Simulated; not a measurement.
# Magnetic order in a calculation of EuRh₂P₂

EuRh₂P₂ in the tetragonal space group I4/mmm. Collinear spins, LDA+U. Red arrows stand for moments up, blue ones for moments down; the arrows' direction in space is only a way to draw them. Other atoms are drawn small. Thin lines mark a cell that repeats in the calculation.

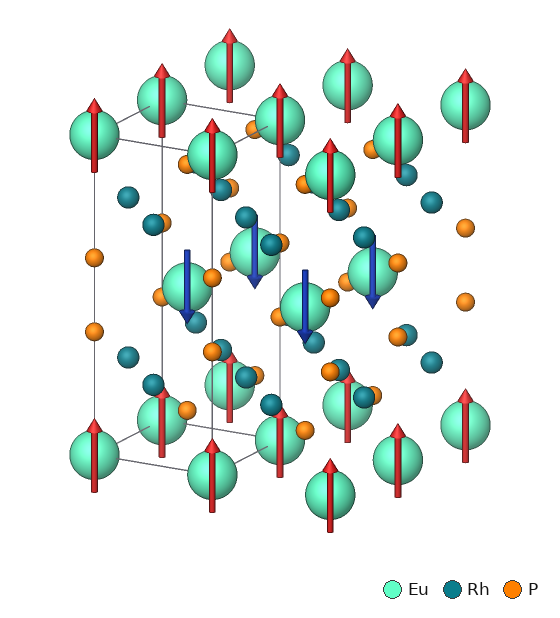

The Eu atoms carry 6.82 μB each, as the program attributes them to the atoms. Counted once each, as many moments point up as down, so the order is antiferromagnetic; the picture shows some atoms more than once. Seen from any one Eu atom, all four Eu at 4.02 Å are parallel; all four Eu at 5.69 Å are parallel; all eight Eu at 5.71 Å are antiparallel. One run doesn't tell whether another order has a lower energy.

The run (SCF, LDA+U, spin-polarised, EuP2Rh2, 10 atoms, k-mesh 7×14×14, cutoff 420 eV) took 59 s on 4 threads of Arm Neoverse V1, shared host.
